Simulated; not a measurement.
# vanadium_Ca in CaC2 (C2/m), charge −1, part 2 of 2

Wanted: the geometry of vanadium_Ca at charge −1 in CaC2 (C2/m), and the states that it brings. We take a cell of 108 host atoms with 1 Ca taken out and 1 V put in.

Plane-wave PAW DFT, PBEsol; relaxation and single points of a defect supercell at fixed charge in a uniform background.

So far: Set-up; Relaxation, PBEsol.

**3. Single point on the relaxed structure**

Level of this step: plane-wave PAW DFT, PBEsol; single point of a charged defect supercell on the structure relaxed with PBEsol.

This run also reports how far each state near the gap is spread, and the spin density at the nuclei.

The input, qm1_M2.point/input.yaml:

```yaml
crystal:
  checkpoint: "../qm1_M2.relax_smeared.run"
  host: checkpoint
total_charge: -1
basis:
  ecutwfc: 420
  xc_grid: 2
hamiltonian:
  xc: pbesol
kpoints:
  mp_grid: { grid: [1, 1, 1] }
magnetization:
  spin_polarized: true
  initial_magnetization: 2
  spin_locking: { lock_magnetization: hard }
scf:
  occupations: { method: fermi_dirac, width: 0.01 }
  max_iter: 60
output:
  forces: true
  eigenvalues: true
  charged_corrections:
    epsilon: [[4.32, 0.0, -0.05], [0.0, 3.7, 0.0], [-0.05, 0.0, 4.23]]
    static_epsilon: [[8.89, 0.0, 0.78], [0.0, 9.15, 0.0], [0.78, 0.0, 9.66]]
    defect_position: [0.266429, 0.599763, 0.376691]
  eigenstates: { localisation: true }
  populations: true
  efg: {}
  band_densities: [{ bands: [v1, v1] }, { bands: [c1, c1] }]
  write_density: true
  write_potential: true
  volumetric_format: npy
checkpoint:
  read: "../qm1_M2.relax_smeared.run"
  write: "../qm1_M2.point.run"
  compress: false
  write_wavefunctions: false
  write_every: 100000
```

The run is started by

```
$ dft run input.yaml --threads 4 --pin off --max-ram 7536MiB --backend cpu --events-out ev --progress --plain --runs-dir out
```

Numbers of over 12 decimals in the logs are rounded to 6 here.

Output:

```text
[...]
crystal.checkpoint: the structure is that of <dir>, a `relax` run, at its step 13: its result, under pbesol at a charge of -1 e; 108 atoms read, 1 with a starting moment; crystal.structure_sha256 for this input is
[...]
Crystal: 108 atoms, lattice volume = 1689.782 Å³
Basis set: ecut = 420 eV, 32995 PW (Γ), exchange–correlation on 162×162×200 points (8 copies of the dense FFT grid, shifted against one another)
Bands: 435, of which v1, the nominal top of the filled ones, is band 326 counted from 1 (325 counted from 0)
Symmetry: 1 space group operations
[...]
k-points: 1
[...]
Stability of the state it starts from, as read at its close in the collinear treatment: not read negative (Ritz values of 1 − χ₀K, real part plus size of imaginary part, from 1.0 to 1.1, by its mixing steps under no symmetry); [...]
Starting moments: Σ|m| = 2 μB on 1 of 108 sites; this step starts from the density that it was given
[...]
SCF iter   1: F=—  HF=-83411.238849 eV  |F-HF|=—  |Δ(HF+E_count)|=         —  Δρ=8.02e-7 (↑8.02e-7 ↓4.64e-7)  dr2=4.10e-8  dr2_m=9.36e-10  M=2.000 μB ∫|m|=2.970 μB  β_m=0.30  ethr=1.99e-11  ⟨swp⟩=3.5  Hψ=2092  notcnv=0
[...]
SCF iter   2: F=-83411.238849 eV  HF=-83411.238849 eV  |F-HF|=3.87e-8  |Δ(HF+E_count)|=  1.16e-10  Δρ=8.65e-7 (↑8.65e-7 ↓3.91e-7)  dr2=4.34e-8  dr2_m=1.28e-9  M=2.000 μB ∫|m|=2.970 μB  ethr=6.28e-12  ⟨swp⟩=8.0  Hψ=3933  notcnv=0
SCF 1 converged in 2 iterations: F = -83411.238849 eV  dr2 = 4.34e-8
[...]
SCF converged after 2 iterations
[...]
Magnetization: 2.0000 μB (327.0000 up, 325.0000 down)
Absolute magnetization: 2.9807 μB (∫|ρ↑−ρ↓|, with the PAW one-centre terms)
[...]
Per-site moments (μB) at R_I (Å): [(-0.00261724, 1.044399), (-0.00184376, 1.050271), (-0.00039924, 0.518028), [... 105 left out ...]
Free energy (F): -83411.238849 eV
[...]
Internal energy: -83411.237834 eV  (E = F + TS)
E sigma→0 (E₀):  -83411.238341 eV
Entropy (-TS):   -0.001015 eV (-0.009 meV/atom)
Fermi energy:    6.683078 (↑ 6.575525, ↓ 6.683078) eV
[...]
--- Forces (eV/Å), atoms counted from 1 ---
  atom   1  Ca    -0.00127585     0.00149716    -0.00013091
  atom   2  Ca    -0.00079381    -0.00023190     0.00067131
  [... 10 atoms left out ...]
  atom  13  V      0.00311420    -0.00025227     0.00376877
  [... 2 atoms left out ...]
  atom  16  C     -0.00074005     0.00107359    -0.00086667
  [... 1 atom left out ...]
  atom  18  C      0.00333702    -0.00035499    -0.00118574
  [... 8 atoms left out ...]
  atom  27  C     -0.00473172     0.00376720    -0.00377719
  [... 2 atoms left out ...]
  atom  30  C      0.00193413    -0.00048131    -0.00390460
  [... 4 atoms left out ...]
  atom  35  C     -0.00257052    -0.00013196     0.00378225
  [... 15 atoms left out ...]
  atom  51  C     -0.00561843    -0.00386197    -0.00303905
  [... 2 atoms left out ...]
  atom  54  C      0.00847570    -0.00074875    -0.00656326
  [... 4 atoms left out ...]
  atom  59  C     -0.00856687     0.00214522     0.00570441
  [... 3 atoms left out ...]
  atom  63  C      0.00199284    -0.00156088    -0.00041316
  [... 45 atoms left out ...]
  max |Σ_I F_I| component: 4.53e-5 eV/Å
--- PAW observables at the nuclei: V_zz in 10²¹ V/m², potentials from the cell's mean, atoms counted from 1 ---
  [... 24 lines on atoms farther from the defect left out ...]
  atom  13  V  V_zz =    -2.442420   η = 0.7304   by run symmetry: allowed
            electrostatic potential = -2686.893966 V   contact ρ = 65836.183633 e/Å³   contact ρ_s (e/Å³): all electrons -1.263441, valence +1.377926
  [... 4 lines on atoms farther from the defect left out ...]
  atom  16  C  V_zz =    -6.334861   η = 0.0629   by run symmetry: allowed
[...]
atom  18  C  V_zz =    -5.735803   η = 0.0473   by run symmetry: allowed
[...]
atom  27  C  V_zz =    -5.832802   η = 0.0262   by run symmetry: allowed
[...]
atom  30  C  V_zz =    -6.570703   η = 0.0403   by run symmetry: allowed
[...]
atom  35  C  V_zz =    -6.594823   η = 0.0870   by run symmetry: allowed
[...]
atom  51  C  V_zz =    -5.762541   η = 0.0600   by run symmetry: allowed
[...]
atom  54  C  V_zz =    -6.494325   η = 0.0351   by run symmetry: allowed
[...]
atom  59  C  V_zz =    -6.685819   η = 0.1618   by run symmetry: allowed
[...]
atom  63  C  V_zz =    -6.326434   η = 0.0516   by run symmetry: allowed
[...]
F Makov-Payne    = n/a  (the rows are of the electrons' constant alone; dft place-levels tells what screens the charge)
[...]
--- Band table (eV) ---
[...]
--- Löwdin populations: 108 sites ---
  site symbol       q [e]    m [muB]
     0     Ca      8.3751    -0.0005
     1     Ca      8.3864    -0.0001
  [... 10 atoms left out ...]
    12      V     12.1300     1.8636
  [... 2 atoms left out ...]
    15      C      4.6673    -0.0114
  [... 1 atom left out ...]
    17      C      4.4725    -0.0683
  [... 8 atoms left out ...]
    26      C      4.4722    -0.0535
  [... 2 atoms left out ...]
    29      C      4.6778     0.0008
  [... 4 atoms left out ...]
    34      C      4.6931     0.0039
  [... 15 atoms left out ...]
    50      C      4.4763    -0.0602
  [... 2 atoms left out ...]
    53      C      4.6702     0.0125
  [... 4 atoms left out ...]
    58      C      4.6792     0.0171
  [... 3 atoms left out ...]
    62      C      4.6806    -0.0038
  [... 45 atoms left out ...]
  spilling = 0.013413 (of n_electrons = 652.000000)
--- Band densities, each state counted as filled ---
  window                                       electrons  max residual (eV)  cut levels
  bands: [v1, v1]                    1.000000 + 1.000000             6.1e-7           0
  bands: [c1, c1]                    1.000000 + 1.000000             8.5e-6           0
```

Wall time 28 s (4 threads of AMD EPYC 9R14 (Zen 4), shared host); peak memory 3.9 GiB.

States next to the filling edge at the first k-point, on the run's own zero (eigenstates.tsv). The participation number counts the atoms that a state is spread over, of 108; bands count from 0.

```tsv
spin	band	energy (eV)	occupation	participation	largest share on	share
down	319	4.377	1.00	40.4	C78	0.06
down	320	4.397	1.00	47.9	C47	0.05
down	321	4.439	1.00	30.0	C95	0.07
down	322	4.457	1.00	26.8	C6	0.10
down	323	4.525	1.00	13.3	C30	0.16
down	324	6.636	0.99	24.2	V13	0.16
down	325	6.730	0.01	30.8	V13	0.13
down	326	6.888	0.00	73.4	C90	0.02
down	327	6.924	0.00	73.1	C6	0.02
down	328	7.238	0.00	29.4	V13	0.14
down	329	7.416	0.00	26.5	V13	0.16
up	321	4.433	1.00	32.6	C95	0.07
up	322	4.449	1.00	25.6	C6	0.09
up	323	4.511	1.00	14.7	C30	0.15
up	324	6.057	1.00	3.7	V13	0.51
up	325	6.146	1.00	4.3	V13	0.46
up	326	6.259	1.00	2.5	V13	0.62
up	327	6.892	0.00	73.1	C90	0.02
up	328	6.925	0.00	73.4	C6	0.02
up	329	7.108	0.00	48.3	V13	0.08
up	330	7.158	0.00	41.9	V13	0.10
up	331	7.527	0.00	75.3	Ca67	0.03
```

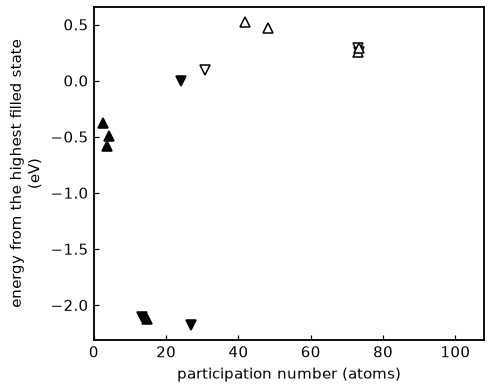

States next to the filling edge at the first k-point: energy against spread. Filled marks are occupied, open marks empty; triangles up and down are the spins.

Under PBEsol at the zone centre alone, the highest filled state is spin down, spread over 24 of 108 atoms, and the lowest empty one, 0.09 eV above it, is spin down, spread over 31 of 108 atoms.

Löwdin populations of the atoms near the centre, and their excess over far atoms of the same element, which can also hold differences between inequivalent host sites (the log counts sites from 0):

```tsv
atom	distance from the centre (Å)	electrons	excess
V13	0.19	12.130	-
C51	2.10	4.476	-0.218
C27	2.10	4.472	-0.222
C18	2.24	4.473	-0.222
C54	2.39	4.670	-0.024
C30	2.46	4.678	-0.017
C16	2.55	4.667	-0.027
C63	2.58	4.681	-0.014
```

The largest moments in the atoms' spheres: V13 1.29, C88 0.03, C23 0.03, C4 0.02, C18 -0.02, C51 -0.02 μB.

Contact couplings A = (2/3) μ0 ge μB gN μN ρs / (2S h), for each element's most abundant magnetic isotope:

```tsv
atom	isotope	distance from the centre (Å)	contact spin density (e/Å³)	A (MHz)
V13	51V	0.19	-1.26	-110.2
C18	13C	2.24	-0.296	-24.7
C27	13C	2.10	-0.290	-24.2
C51	13C	2.10	-0.278	-23.2
Ca14	43Ca	4.52	0.248	-5.5
C59	13C	2.73	0.0579	4.8
C54	13C	2.39	-0.0330	-2.7
C35	13C	2.70	0.0242	2.0
Ca49	43Ca	3.88	0.0688	-1.5
Ca26	43Ca	4.00	0.0598	-1.3
```

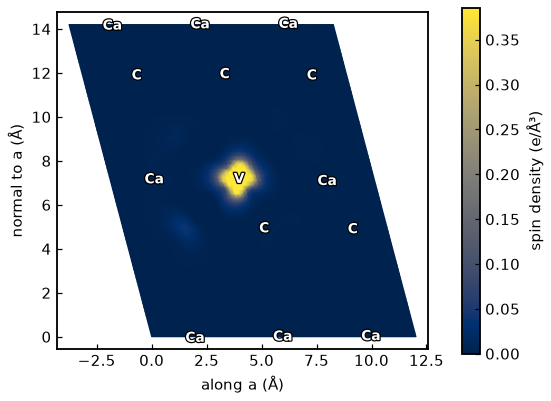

Spin density in the ac plane at fractional y = 0.600, through the centre, with atoms of V and C and Ca within 0.45 Å of it.

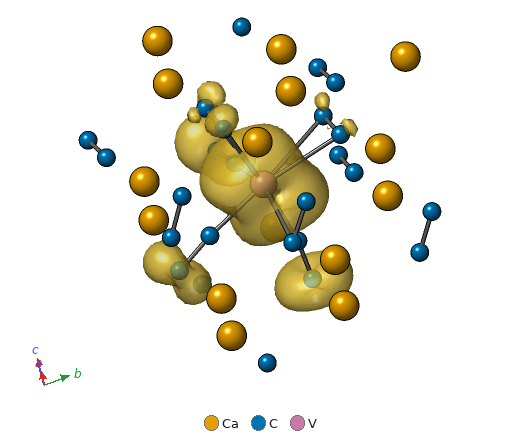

Surface of spin density = 0.012 e/Å³, which holds about 70 % of the integral of its size. Atoms within 5.5 Å of the centre are drawn.

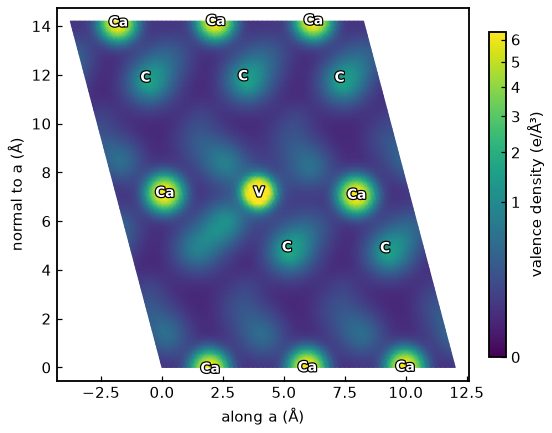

Valence density in the ac plane at fractional y = 0.600, through the centre, with atoms of V and C and Ca within 0.45 Å of it. It is the smooth field of the valence electrons, not physical close to the nuclei. The colour scale is stretched toward low values.

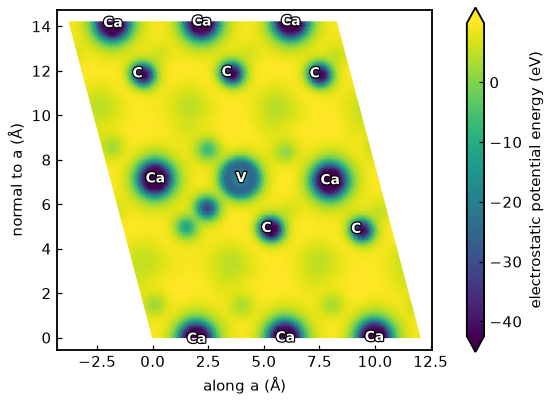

Electrostatic potential energy in the ac plane at fractional y = 0.600, through the centre, with atoms of V and C and Ca within 0.45 Å of it. With pseudopotentials it is smooth inside the atoms' cores, unlike the true potential.

From the caveats of place-levels on the PBEsol run of this state at the zone centre alone, each cut to its opening words:

- charge −1 (2 μB): its only k-point is the zone centre, where a defect's energies can be off by tenths of an eV or more
- charge −1 (2 μB): its displacements don't fall off away from the defect: farther atoms stand 0.053 Å off the host's places
- charge −1 (2 μB): flagged: stability check not made

**4. Results**

```yaml
charge: −1
total_moment: 2.00 μB, locked in the input
energy_gained_in_the_first_finished_relaxation_of_this_state_as_set_up: 9.74 eV, from the randomly displaced start
largest_displacement_from_the_ideal_sites: 0.58 Å
neighbours_of_v13: C 2.04, C 2.06, C 2.07, C 2.44, C 2.53, C 2.66, C 2.70, C 2.71 Å
move_of_v13_off_its_site: 0.19 Å
highest_filled_state_at_the_first_k_point: spin down, spread over 24 of 108 atoms
lowest_empty_state_at_the_first_k_point: 0.09 eV above it, spin down, spread over 31 of 108 atoms
largest_moment_in_an_atom_s_sphere: 1.29 μB on V13
largest_contact_hyperfine_coupling: -110 MHz (51V, V13)
```

What this shows: At charge −1 the cell relaxes by 9.74 eV from its start (a figure that depends in part on that start) in its first finished relaxation; after the last one (PBEsol) atoms stand up to 0.58 Å from the ideal sites; at the first k-point the highest filled state is spread over 24 of 108 atoms and the lowest empty one lies 0.09 eV above it. place-levels (PBEsol) holds charge −1 at 2 μB (lowest) and 0 μB (0.07 eV over the lowest). The energy fell by 9.740 eV from the randomly displaced start; against the sites as typed, C51 ends farthest off, by 0.58 Å, once the mean shift is taken out. Against a neutral run at the same places, place-levels reads the difference in charge as narrow (0.82 Å where it is widest against the cell, wide from 1.71 Å); the carrier so read can be that of either run. What this leaves open: sampling at the zone centre alone can move energies of charged and open-shell states by tenths of an eV or more in cells of this size; PBEsol makes the gap too small and tends to spread out bound carriers.

[Logs are printed without paths, hosts, clocks, repeated set-up lines and the standing remarks that a program may print on its own settings, such as how far it seeks lower states.]

[Hosts, paths, dates, database ids (printed as entryN), source tags and the programs' standing remarks are cut or masked in the printed files.]

[A defect's name tells the site on which it was built; relaxed atoms can leave that site.]

[For some hosts the program warned that the k-mesh of the response run may be too coarse for force constants and the static dielectric constant; such warnings are not shown here.]
